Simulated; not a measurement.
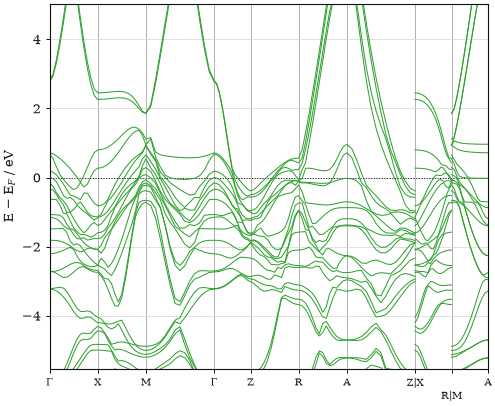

Band structure. Energies are counted from the Fermi level.

What lattice type does the k path imply?

Answer. A primitive tetragonal lattice: the path Γ–X–M–Γ–Z–R–A–Z|X–R|M–A runs through the special points of its Brillouin zone.

System: PtNi, space group P4/mmm (No. 123), 2 atoms in the cell; a = 2.710 Å, c = 3.578 Å (tetragonal axes).

Level of theory: PBEsol, built-in PAW, non-collinear spin, ferromagnetic start, spin-orbit coupling, 10×10×8 k mesh, 420 eV cutoff, Fermi-Dirac smearing of 0.05 eV.

Is there a gap at the Fermi level?

Answer. A metal: bands cross the Fermi level along this path.

Which levels at R lie nearest to the Fermi level?

Answer. At R the nearest levels lie 0.06 eV below and 0.23 eV above the Fermi level.

On which lines of the path do bands cross the Fermi level?

Answer. Bands cross the Fermi level on every line of the path.

The magnetic state is the one that this start led to; another may lie lower. The run is magnetic, so time reversal doesn't pair the spinor levels. The PAW data sets were made with another functional. The cell is at −6 GPa in this functional. The cell comes from a database of computed structures, and whether it is the stable form of this composition wasn't checked.

Cost: the PBEsol band structure with spin-orbit coupling behind this (2 atoms in its input) took 53 s of wall time on 2 threads of AMD EPYC 7R43 (Zen 3), with a peak memory of 0.74 GiB. Launch command: `dft run input.yaml --threads 2 --pin off --max-ram 5632MiB --backend cpu --events-out ev --progress --plain --runs-dir out`. The host was shared, and the program was a development build.
